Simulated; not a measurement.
# LaCuSeO seen along its three axes

LaCuSeO, tetragonal, space group P4/nmm (No. 129), a = 4.016 Å and c = 8.636 Å. Cell and atoms were relaxed with PBEsol.

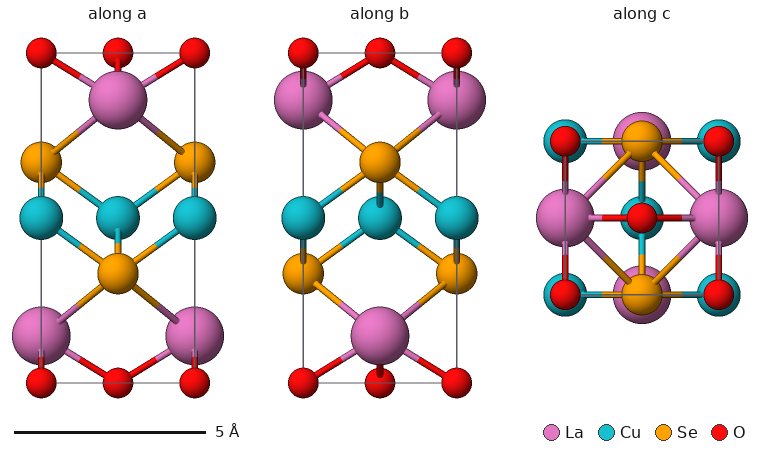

Down c the outline of the cell is a square, 4.02 Å on a side. The other two views show the cell's height c = 8.64 Å.

Atoms that lie behind one another merge in such a view: the 23 balls drawn show at 15 places down a, 15 places down b and 9 places down c.

Cost of the run (cell relaxation, PBEsol, LaCuSeO, 8 atoms, k-mesh 6×6×4, cutoff 420 eV): 33 s of wall time on 8 threads of Arm Neoverse V1, shared host.
